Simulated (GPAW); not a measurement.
# A resonance of the S K edge of CdS (Hawleyite, F-43m) against bond length

The cell was scaled uniformly, with the atoms at fixed fractional places, and the S K spectrum of atom 2 (4 Cd at 2.53 Å (tetrahedral, site symmetry -43m) at V × 1) was computed each time (GPAW, PBE, full core hole (charged cell), 8-atom cell with 5.8 Å between holes, 4×4×4 k points, dipole transitions, Gaussian full width 0.9 eV up to 4 eV, rising linearly to 3.5 eV at 25 eV). One of the maxima over 12 eV that can be followed through the series is drawn at random; its energy counts from each run's own zero, the lowest empty level, and is refined by a parabola through three grid points.

| volume | nearest distance R (Å) | maximum (eV) |
| --- | --- | --- |
| V × 0.94 | 2.474 | 14.69 |
| V × 0.97 | 2.500 | 14.53 |
| V × 1 | 2.526 | 14.38 |
| V × 1.03 | 2.551 | ? |
| V × 1.06 | 2.575 | 14.11 |

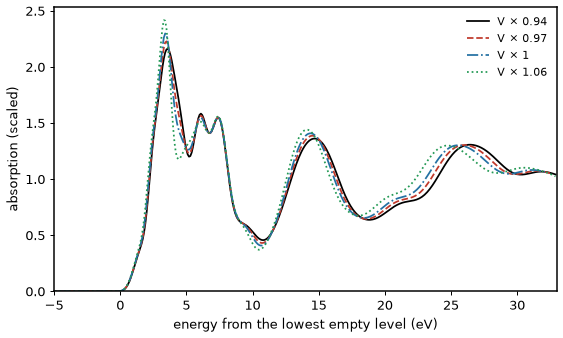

The spectra of the runs whose value is given.

A scattering resonance should follow E = a + b/R². Fit this to the given rows and predict the maximum at V × 1.03.

With x = 1/R²: 0.16338, 0.16000, 0.15672 and 0.15082 Å⁻², mean 0.15773; the mean of E is 14.428 eV. Σ(x − x̄)(E − Ē) = 0.003958 and Σ(x − x̄)² = 8.584e-05, so b = 46.1 eV Å² and a = 14.428 − 46.1 × 0.15773 = 7.16 eV. The line passes the given rows within 0.00 eV. At R = 2.551 Å, x = 0.15367 and E = 14.24 eV. The run gives 14.24 eV: the interpolation misses by +0.00 eV, against a total move of 0.58 eV over the series. The offset a shouldn't be read as the rule's energy origin: the zero itself moves with volume. Over so small a range of R any smooth trend fits this form. The holes are only 5.8 Å apart, so the shape is probably not converged with cell size; no larger cell was run here. The mesh is coarse (0.27 Å⁻¹ between points), so small maxima may be mesh ripples.

Measured cost of this study's runs, whether or not they are used above (GPAW, PBE, CdS, cutoff 430 eV), all on 4 MPI ranks of Arm Neoverse V1, shared host:

| run | atoms | k-mesh | spectrum's k-mesh | empty bands | core hole | wall time |
| --- | --- | --- | --- | --- | --- | --- |
| SCF | 2 | 7×7×7 | – | – | – | 3.7 s |
| core-level spectrum | 8 | 3×3×3 | 4×4×4 | 121 | FCH | 54 s |
| core-level spectrum | 8 | 3×3×3 | 4×4×4 | 114 | FCH | 50 s |
| core-level spectrum | 8 | 3×3×3 | 4×4×4 | 117 | FCH | 52 s |
| core-level spectrum | 8 | 3×3×3 | 4×4×4 | 124 | FCH | 60 s |
| core-level spectrum | 8 | 3×3×3 | 4×4×4 | 128 | FCH | 62 s |

[Hosts, paths, dates, database ids (printed as entryN), source tags and the programs' standing remarks are cut or masked in the printed files.]

[Lists of maxima count a maximum above −3 eV only where it reaches 4 % of the highest in the window and stands out from its surroundings by 2 % of it (1.5 % where it reaches 55 %); shoulders and weaker maxima are passed over, and of the rest the first, up to two pre-edge ones and the few strongest are named.]
